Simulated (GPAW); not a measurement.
Two runs on K2S (Fm-3m).

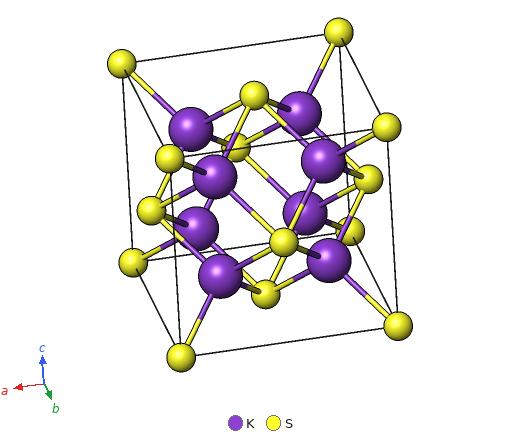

The structure (potassium purple, sulfur yellow). Some periodic images of atoms are drawn too.

```xyz
3
Lattice="0.0000 3.6955 3.6955 3.6955 0.0000 3.6955 3.6955 3.6955 0.0000" Properties=species:S:1:pos:R:3 pbc="T T T"
K     1.8477    1.8477    1.8477
K     5.5432    5.5432    5.5432
S     0.0000    0.0000    0.0000
```

The cell and positions come from the Crystallography Open Database and are kept as given unless a step says otherwise.

The first (GPAW, G0W0 on PBE, PAW, 4×4×4 mesh, 120 bands, screening to 65 eV, Godby-Needs plasmon pole) moved the gap on the mesh from 2.40 eV to 3.82 eV.

Q: What gap does the second give (GPAW, G0W0 on PBE, PAW, 4×4×4 mesh, 120 bands, screening to 65 eV, full frequency, Hilbert transform)?

3.80 eV, that is −0.03 eV from the first. These two treatments agree here; that need not hold for other pole counts or grids.

These stock PAW sets were not made for GW.

In the G0W0 run levels were corrected at 2 k points alone, so a gap called «on the mesh» is the least over those, and an edge elsewhere would be missed.

Measured cost of this study's runs, whether or not they are used above (GPAW, PBE, K2S, 3 atoms, k-mesh 4×4×4, cutoff 450 eV), all on 4 MPI ranks of Arm Neoverse V2, shared host:

| run | bands | screening cutoff | frequencies | wall time |
| --- | --- | --- | --- | --- |
| states at fixed density | 130 | – | – | 22 s |
| G0W0 | 120 | 65 eV | plasmon pole | 39 s |
| G0W0 | 120 | 65 eV | full frequency | 55 s |

Each time is that of one step. Some steps read the files of earlier runs, which need not all be listed here.

[Paths, hosts, dates, memory and timing lines, banners, echoed tables and standing remarks are left out of the program output.]

[Logs are printed without paths, hosts, clocks, repeated set-up lines and the standing remarks that a program may print on its own settings, such as how far it seeks lower states.]

[Runs of the session that timed out or met a known fault of the program may be left out.]

[Hosts, paths, dates, database ids (printed as entryN), source tags and the programs' standing remarks are cut or masked in the printed files.]
